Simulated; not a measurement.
# EuS (Fm-3m): thermal expansion under pressure, part 2 of 4

Wanted: expansion, heat capacity and stiffness of EuS along isobars.

DFT PBE, scalar-relativistic, plane waves, PAW.

So far. Step 2 (A first coarse run): The start is under -2.6 GPa at this level and looks like a metal on this mesh.

The database entry behind the starting cell differs from later determinations by our own check (0.1 to 0.3 % short, probably kX units), so it need not match the best structure at ambient conditions.

## Step 3: Relaxation

The vibrations must be taken about the equilibrium of this functional, not about the starting cell, so the structure is relaxed.

The input, input.yaml:

```yaml
crystal:
  lattice:
    - [0.0, 2.9785, 2.9785]
    - [2.9785, 0.0, 2.9785]
    - [2.9785, 2.9785, 0.0]
  atoms:
    - { symbol: Eu, position: [0.0, 0.0, 0.0], spin: 7.43 }
    - { symbol: S, position: [0.5, 0.5, 0.5] }
kpoints:
  mp_grid: { grid: [12, 12, 12] }
hamiltonian:
  xc: pbe
scf:
  occupations: { method: gaussian, width: 0.1 }
  lower_state_search: "off"
output:
  forces: true
  stress: true
  eigenvalues: true
  populations: true
magnetization:
  spin_polarized: true
relax:
  adjacent_minimum: "off"
  f_tol: 0.005
  max_steps: 80
  cell: { stress_tol: 0.05 }
```

Launch:

```sh
dft run input.yaml --threads 8 --pin off --max-ram 16384MiB --backend cpu --events-out ev --progress --plain --runs-dir out
```

Numbers of over 12 decimals in the logs are rounded to 6 here.

The log of the run:

```text
[...]
Crystal: 2 atoms, lattice volume = 52.847 Å³
Basis set: ecut = 420 eV, 1037 PW (Γ), exchange–correlation on 60×60×60 points (8 copies of the dense FFT grid, shifted against one another)
Bands: 20, of which v1, the nominal top of the filled ones, is band 12 counted from 1 (11 counted from 0)
Symmetry: 48 space group operations
[...]
k-points: 72 of 1728
[...]
Starting moments: Σ|m| = 7.43 μB on 1 of 2 sites
[...]
SCF iter   1: F=—  HF=-9670.892545 eV  |F-HF|=—  |Δ(HF+E_count)|=         —  Δρ=2.70e-1 (↑2.70e-1 ↓2.03e-1)  dr2=2.83e0  dr2_m=2.69e1  M=7.000 μB ∫|m|=7.266 μB  β_m=1.00  ethr=3.10e-3  ⟨swp⟩=5.3  Hψ=14248  notcnv=0
[...]
SCF iter   2: F=—  HF=-9664.906856 eV  |F-HF|=—  |Δ(HF+E_count)|=    5.99e0  Δρ=2.25e-2 (↑1.06e-2 ↓2.25e-2)  dr2=4.50e-1  dr2_m=5.85e-2  M=6.885 μB ∫|m|=7.029 μB  β_m=0.30  ethr=3.10e-3  ⟨swp⟩=3.5  Hψ=8528  notcnv=0  defer=200
[...]
spin=Collinear: Kerker preconditioning applied to the charge; magnetization (m = ρ↑ − ρ↓) channel mixes plain (no charge-response kernel on spin).
SCF iter   3: F=—  HF=-9668.944141 eV  |F-HF|=—  |Δ(HF+E_count)|=    4.04e0  Δρ=3.48e-2 (↑3.48e-2 ↓1.06e-2)  dr2=4.07e-1  dr2_m=2.13e-1  M=7.000 μB ∫|m|=7.153 μB  β_m=1.00  ethr=1.96e-3  ⟨swp⟩=2.6  Hψ=5734  notcnv=0  defer=182
[...]
SCF iter   8: F=—  HF=-9672.787337 eV  |F-HF|=—  |Δ(HF+E_count)|=   1.28e-1  Δρ=1.01e-3 (↑7.33e-4 ↓1.01e-3)  dr2=1.01e-4  dr2_m=3.24e-4  M=6.985 μB ∫|m|=7.112 μB  β_m=0.30  ethr=6.73e-5  ⟨swp⟩=2.6  Hψ=5721  notcnv=0  defer=176
[...]
spin-set hold released at iteration 8 (site moments contracting): the magnetisation degrees of freedom join the quasi-Newton model from the next iteration; the mixer history was flushed
SCF iter   9: F=—  HF=-9672.838997 eV  |F-HF|=—  |Δ(HF+E_count)|=   5.17e-2  Δρ=1.09e-3 (↑5.39e-4 ↓1.09e-3)  dr2=3.51e-4  dr2_m=2.34e-4  M=6.987 μB ∫|m|=7.115 μB  β_m=0.65  ethr=4.40e-7  ⟨swp⟩=2.7  Hψ=5438  notcnv=0  defer=176
[...]
SCF iter  17: F=-9672.890778 eV  HF=-9672.890778 eV  |F-HF|=2.00e-11  |Δ(HF+E_count)|=  9.39e-10  Δρ=2.30e-7 (↑2.30e-7 ↓1.21e-7)  dr2=6.47e-11  dr2_m=6.41e-12  M=6.989 μB ∫|m|=7.121 μB  ethr=2.25e-12  ⟨swp⟩=1.0  Hψ=7495  notcnv=0
SCF 1 converged in 17 iterations: F = -9672.890778 eV  dr2 = 6.47e-11
[...]
relax step   1: F+E_penalty+E_count = -9672.89077765 eV  Δ(F+E_penalty+E_count) = +0.000e0 eV  max|allowed force component| = 2.991e-30 eV/Å  Δτ_max = 0.0000 Å  P = -2.481 GPa  Ω = 52.847 Å³  (17 SCF iters, dr2 threshold 1.00e-7 eV, accepted)
Crystal: 2 atoms, lattice volume = 49.316 Å³
Basis set: ecut = 420 eV, 941 PW (Γ), exchange–correlation on 60×60×60 points (8 copies of the dense FFT grid, shifted against one another)
[...]
Starting moments: Σ|m| = 7.43 μB on 1 of 2 sites; this step starts from the density that it was given
[...]
iter 1 solved again at ethr=9.19e-5 eV; its pass at ethr=3.10e-3 eV (dr2=2.11e-2 eV) is discarded
[...]
SCF iter  10: F=-9672.912967 eV  HF=-9672.912967 eV  |F-HF|=7.82e-11  |Δ(HF+E_count)|=  9.70e-10  Δρ=2.38e-7 (↑2.38e-7 ↓2.28e-7)  dr2=3.47e-11  dr2_m=1.60e-11  M=6.962 μB ∫|m|=7.093 μB  ethr=1.23e-11  ⟨swp⟩=1.1  Hψ=7647  notcnv=0
SCF 2 converged in 10 iterations: F = -9672.912967 eV  dr2 = 3.47e-11
relax step   2: F+E_penalty+E_count = -9672.91296725 eV  Δ(F+E_penalty+E_count) = -2.219e-2 eV  max|allowed force component| = 1.052e-30 eV/Å  Δτ_max = 0.0000 Å  P = +0.797 GPa  Ω = 49.316 Å³  energy of the carried Pulay correction = +1.361e-3 eV  (10 SCF iters, dr2 threshold 2.00e-7 eV, accepted)
Crystal: 2 atoms, lattice volume = 50.130 Å³
[...]
SCF iter   7: F=-9672.914444 eV  HF=-9672.914445 eV  |F-HF|=3.52e-8  |Δ(HF+E_count)|=   3.38e-8  Δρ=1.17e-5 (↑1.17e-5 ↓1.81e-6)  dr2=4.98e-8  dr2_m=1.51e-8  M=6.969 μB ∫|m|=7.101 μB  ethr=8.70e-10  ⟨swp⟩=5.0  Hψ=11857  notcnv=0
SCF 3 converged in 7 iterations: F = -9672.914444 eV  dr2 = 4.98e-8
relax step   3: F+E_penalty+E_count = -9672.91444449 eV  Δ(F+E_penalty+E_count) = -1.477e-3 eV  max|allowed force component| = 2.482e-30 eV/Å  Δτ_max = 0.0000 Å  P = -0.072 GPa  Ω = 50.130 Å³  energy of the carried Pulay correction = +1.033e-3 eV  (7 SCF iters, dr2 threshold 2.00e-7 eV, accepted)
[...]
relax step   4: F+E_penalty+E_count = -9672.91448820 eV  Δ(F+E_penalty+E_count) = -4.371e-5 eV  max|allowed force component| = 1.328e-29 eV/Å  Δτ_max = 0.0000 Å  P = -0.002 GPa  Ω = 50.062 Å³  energy of the carried Pulay correction = +1.060e-3 eV  (5 SCF iters, dr2 threshold 1.31e-8 eV, accepted)
[...]
SCF iter   7: F=-9672.913462 eV  HF=-9672.913462 eV  |F-HF|=5.46e-12  |Δ(HF+E_count)|=  1.09e-11  Δρ=3.23e-8 (↑3.10e-8 ↓3.23e-8)  dr2=1.89e-12  dr2_m=8.97e-14  M=6.968 μB ∫|m|=7.100 μB  ethr=1.00e-12  ⟨swp⟩=6.2  Hψ=11026  notcnv=0
SCF 5 converged in 7 iterations: F = -9672.913462 eV  dr2 = 1.89e-12
relax step   5: F+E_penalty+E_count = -9672.91346225 eV  Δ(F+E_penalty+E_count) = +1.026e-3 eV  max|allowed force component| = 1.473e-29 eV/Å  Δτ_max = 0.0000 Å  P = -0.011 GPa  Ω = 50.062 Å³  stress off target by 1.10e-2 GPa  SCF on the basis re-selected at this cell (its energy is not comparable with the rows above)  (7 SCF iters)
basis re-selected at this cell: Δ(F+E_penalty+E_count) = +1.026e-3 eV, ΔP = -0.009 GPa vs the last step (what re-selecting the basis moved, of the pressure what is left beyond the Pulay correction that the steps carried, after the strain that the cell walked since its last selection, with what the two solves' SCF thresholds leave and, on support functions, any second-order correction that the steps lacked; it is no m [...]
SCF converged after 7 iterations
Magnetization: 6.9682 μB (14.9841 up, 8.0159 down)
Absolute magnetization: 7.1002 μB (∫|ρ↑−ρ↓|, with the PAW one-centre terms)
[...]
Per-site moments (μB) at R_I (Å): [(6.722381, 1.206652), (-0.058772, 1.206652)]
Free energy (F): -9672.913462 eV
[...]
Internal energy: -9672.908435 eV  (E = F + TS)
E sigma→0 (E₀):  -9672.910948 eV
Entropy (-TS):   -0.005028 eV (-2.514 meV/atom)
Fermi energy:    10.981636 eV
[...]
--- Stress (GPa, compression-positive) ---
       -0.011007      -0.000000      -0.000000
       -0.000000      -0.011007      -0.000000
       -0.000000      -0.000000      -0.011007
  P = ⅓ Tr σ = -0.0110 GPa (-0.110 kbar)
--- Band table (eV; the first three rows and the last of 144) ---
  k-point 0 ↑: bands = [... 8 lower, 10.5456, 10.7214, 10.7214, 10.7214, 11.0885, 11.0885, 11.0885, 12.0484, ... 4 higher]
  k-point 1 ↑: bands = [... 8 lower, 10.5404, 10.7043, 10.7043, 10.7217, 10.9614, 10.9979, 10.9979, 12.1145, ... 4 higher]
  k-point 2 ↑: bands = [... 8 lower, 10.5276, 10.6666, 10.6666, 10.7226, 10.8209, 10.8577, 10.8577, 12.2660, ... 4 higher]
  k-point 71 ↓: bands = [... 8 lower, 13.2344, 13.2344, 15.1870, 15.2096, 15.2315, 15.2315, 15.3973, 15.6774, ... 4 higher]
--- Relaxed structure (4 steps of the walk, 4 accepted, 1 SCFs on fresh bases) ---
  F+E_penalty+E_count = -9672.91346225 eV   max|allowed force component| = 1.473e-29 eV/Å   (the final SCF, on the basis selected at the relaxed cell)
  cell:  # Å, volume = 50.0615 Å³
    - [0, 2.925217, 2.925217]
    - [2.925217, 0, 2.925217]
    - [2.925217, 2.925217, 0]
  atoms:
    - { symbol: Eu, position: [0, 0, 0] }
    - { symbol: S, position: [0.500000, 0.500000, 0.500000] }
--- Löwdin populations: 2 sites ---
  site symbol       q [e]    m [muB]
     0     Eu     16.7757     7.0529
     1      S      6.1902    -0.0995
  spilling = 0.001482 (of n_electrons = 23.000000)
```

The job ended after 8.1 s (8 threads of Arm Neoverse V1, shared host; peak memory 0.51 GiB; 55 s of CPU time).

Relaxation path:

```tsv
step	energy less that of the first step (eV)	largest force component (eV/Å)	pressure (GPa)	volume (Å³)
1	0.0000	0.0000	-2.48	52.85
2	-0.0222	0.0000	0.80	49.32
3	-0.0237	0.0000	-0.07	50.13
4	-0.0237	0.0000	0.00	50.06
5*	-0.0227	0.0000	-0.01	50.06
```

Relaxation steps marked * repeat the geometry before them on a plane-wave basis chosen anew for their cell, so energy and pressure can jump there.

The run keeps the 48 symmetry operations that it works with, so distortions that break them were not tested.

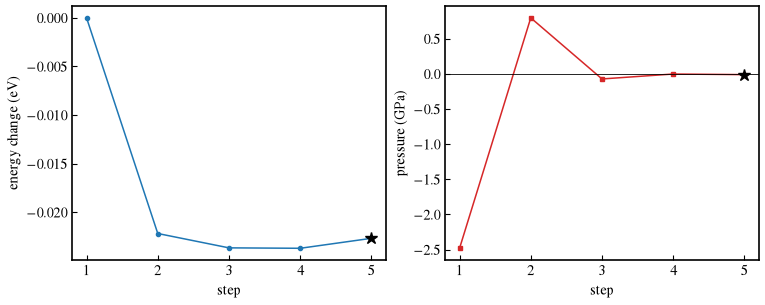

Energy and pressure along the relaxation. Stars mark steps on a basis chosen anew.

```tsv
conventional cell, symmetrised	before	after	change
a (Å)	5.957	5.850	-1.8 %
b (Å)	5.957	5.850	-1.8 %
c (Å)	5.957	5.850	-1.8 %
volume (Å³/atom)	26.42	25.03	-5.3 %
```

The relaxed structure:

```
Eu S
1.0
     0.00000    2.92522    2.92522
     2.92522    0.00000    2.92522
     2.92522    2.92522    0.00000
Eu S
1 1
Direct
  0.00000 0.00000 0.00000
  0.50000 0.50000 0.50000
```

This step gave:

* magnetization: 6.968 μB
* absolute magnetization: 7.100 μB
* site moments: 6.722, -0.05877 μB
* pressure: -0.01101 GPa
* volume per atom: 25.03 Å³/atom

Site moment by atom:

```tsv
atom	site moment (μB)
Eu1	6.72
S2	-0.06
```

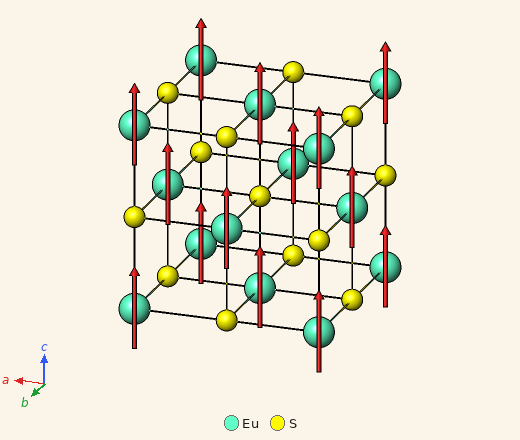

Site moment as arrows, the longest 6.72 μB. Up and down stand for the sign. Arrows give size and sign along the axis of quantisation, drawn up and down the page. Some periodic images of atoms are drawn too.

The relaxation ends with a pressure of -0.01 GPa.

## Step 4: Tight relaxation

The thresholds are tightened for a last relaxation ahead of the phonons, and where mesh or smearing change with them the cell follows.

input.yaml, the sections that differ from step 3:

```yaml
crystal:
  lattice:
    - [0.0, 2.9252165573, 2.9252165573]
    - [2.9252165573, 0.0, 2.9252165573]
    - [2.9252165573, 2.9252165573, 0.0]
  atoms:
    - { symbol: Eu, position: [0.0, 0.0, 0.0], spin: 7.39 }
    - { symbol: S, position: [0.5, 0.5, 0.5] }
scf:
  occupations: { method: gaussian, width: 0.15 }
  lower_state_search: "off"
relax:
  adjacent_minimum: "off"
  f_tol: 0.001
  max_steps: 60
  cell: { stress_tol: 0.01 }
# kpoints, hamiltonian, output, magnetization: as in step 3
```

The log of the run:

```text
[...]
Crystal: 2 atoms, lattice volume = 50.062 Å³
Basis set: ecut = 420 eV, 941 PW (Γ), exchange–correlation on 60×60×60 points (8 copies of the dense FFT grid, shifted against one another)
Bands: 20, of which v1, the nominal top of the filled ones, is band 12 counted from 1 (11 counted from 0)
Symmetry: 48 space group operations
[...]
cell:  # Å, volume = 50.0276 Å³
    - [0, 2.924556, 2.924556]
    - [2.924556, 0, 2.924556]
    - [2.924556, 2.924556, 0]
  atoms:
    - { symbol: Eu, position: [0, 0, 0] }
    - { symbol: S, position: [0.5, 0.5, 0.5] }
--- Löwdin populations: 2 sites ---
  site symbol       q [e]    m [muB]
     0     Eu     16.7764     7.0442
     1      S      6.1895    -0.0983
  spilling = 0.001486 (of n_electrons = 23.000000)
[key lines of the parts left out:]
SCF converged after 6 iterations
Magnetization: 6.9606 μB (14.9803 up, 8.0197 down)
Free energy (F): -9672.916878 eV
Fermi energy:    11.009165 eV
P = ⅓ Tr σ = -0.0002 GPa (-0.002 kbar)
```

Wall time 5.9 s (8 threads); peak memory 0.49 GiB.

Little changed from the start: no atom moved by 0.005 Å and no cell edge by 0.1 %.

This step gave:

```
magnetization          : 6.961 μB
absolute magnetization : 7.091 μB
site moments           : 6.718, -0.05837 μB
pressure               : -1.79e-4 GPa
volume per atom        : 25.01 Å³/atom
```

The residual pressure is -1.8e-4 GPa, small enough for phonons.

## Step 5: An input with a fault

This input was changed on purpose, to see how the program answers.

The input, input.yaml:

```yaml
crystal:
  lattice:
    - [0.0, 2.9245556309, 2.9245556309]
    - [2.9245556309, 0.0, 2.9245556309]
    - [2.9245556309, 2.9245556309, 0.0]
  atoms:
    - { symbol: Eu, position: [0.0, 0.0, 0.0], spin: 7.39 }
    - { symbol: S, position: [0.5, 0.5, 0.5] }
kpoints:
  mp_grid: { grid: [12, 12, 12] }
hamiltonian:
  xc: pbe
scf:
  occupations: { method: gaussian, width: 0.15 }
  lower_state_search: "off"
  max_iter: 60
output:
  eigenvalues: true
  populations: true
magnetization:
  spin_polarized: true
phonons:
  supercell: [2, 2, 2]
  qmesh: [4, 4, 4]
  thermal_expansion: {}
```

The log of the run:

```text
Error: invalid value for `phonons.qmesh`: set beside supercell — each asks for the run's force constants: supercell solves them in one diagonal repeat, and qmesh at the wavevectors of a mesh, each in its own smallest supercell; remove one of the two (the mesh that the density of states and the thermodynamic sums are integrated on is interpolated_qmesh)
```

Elapsed: 0.03 s, on 8 threads; peak memory 0.032 GiB.

The program refused the input before any cycle.

The program's message: “Error: invalid value for `phonons.qmesh`: set beside supercell — each asks for the run's force constants: supercell solves them in one diagonal repeat, and qmesh at the wavevectors of a mesh, each in …”

The fault put into the input: a supercell and a q mesh together.

## Step 6: Relaxation under pressure, pressure 2 GPa

The study at pressure needs a start near its own equilibrium, so the cell is first relaxed to that pressure.

input.yaml, the sections that differ from step 5:

```yaml
scf:
  occupations: { method: gaussian, width: 0.15 }
  lower_state_search: "off"
output:
  forces: true
  stress: true
  eigenvalues: true
  populations: true
relax:
  adjacent_minimum: "off"
  f_tol: 0.001
  max_steps: 60
  cell: { stress_tol: 0.05, p_target: 2.0 }
# crystal, kpoints, hamiltonian, magnetization: as in step 5
# phonons: removed
```

The log of the run:

```text
[...]
Crystal: 2 atoms, lattice volume = 50.028 Å³
Basis set: ecut = 420 eV, 941 PW (Γ), exchange–correlation on 60×60×60 points (8 copies of the dense FFT grid, shifted against one another)
Bands: 20, of which v1, the nominal top of the filled ones, is band 12 counted from 1 (11 counted from 0)
Symmetry: 48 space group operations
[...]
cell:  # Å, volume = 48.2618 Å³
    - [0, 2.889734, 2.889734]
    - [2.889734, 0, 2.889734]
    - [2.889734, 2.889734, 0]
  atoms:
    - { symbol: Eu, position: [0, 0, 0] }
    - { symbol: S, position: [0.500000, 0.500000, 0.500000] }
--- Löwdin populations: 2 sites ---
  site symbol       q [e]    m [muB]
     0     Eu     16.8213     7.0264
     1      S      6.1446    -0.1003
  spilling = 0.001484 (of n_electrons = 23.000000)
[key lines of the parts left out:]
SCF converged after 7 iterations
Magnetization: 6.9412 μB (14.9706 up, 8.0294 down)
Free energy (F): -9672.906227 eV
Fermi energy:    11.458085 eV
P = ⅓ Tr σ = 1.9935 GPa (19.935 kbar)
```

Elapsed: 7.7 s, on 8 threads; peak memory 0.49 GiB; 52 s of CPU time.

Step by step:

```tsv
step	energy less that of the first step (eV)	largest force component (eV/Å)	pressure (GPa)	volume (Å³)
1	0.0000	0.0000	0.00	50.03
2	0.0240	0.0000	3.16	47.37
3	0.0094	0.0000	1.94	48.31
4	0.0100	0.0000	2.00	48.26
5*	0.0107	0.0000	1.99	48.26
```

Relaxation steps marked * repeat the geometry before them on a plane-wave basis chosen anew for their cell, so energy and pressure can jump there.

The run keeps the 48 symmetry operations that it works with, so distortions that break them were not tested.

```tsv
conventional cell, symmetrised	before	after	change
a (Å)	5.849	5.779	-1.2 %
b (Å)	5.849	5.779	-1.2 %
c (Å)	5.849	5.779	-1.2 %
volume (Å³/atom)	25.01	24.13	-3.5 %
```

Final coordinates:

```
Eu S
1.0
     0.00000    2.88973    2.88973
     2.88973    0.00000    2.88973
     2.88973    2.88973    0.00000
Eu S
1 1
Cartesian
  0.0000 0.0000 0.0000
  2.8897 2.8897 2.8897
```

Numbers from this step:

* magnetization: 6.941 μB
* absolute magnetization: 7.072 μB
* site moments: 6.689, -0.05794 μB
* pressure: 1.994 GPa
* volume per atom: 24.13 Å³/atom

The cell shrank by 3.5 % in volume.

(Continued in part 3 of 4.)

[Logs are printed without paths, hosts, clocks, repeated set-up lines and the standing remarks that a program may print on its own settings, such as how far it seeks lower states.]

[Hosts, paths, dates, database ids (printed as entryN), source tags and the programs' standing remarks are cut or masked in the printed files.]

[A step with changed settings may run another functional than the one named; its input shows which.]
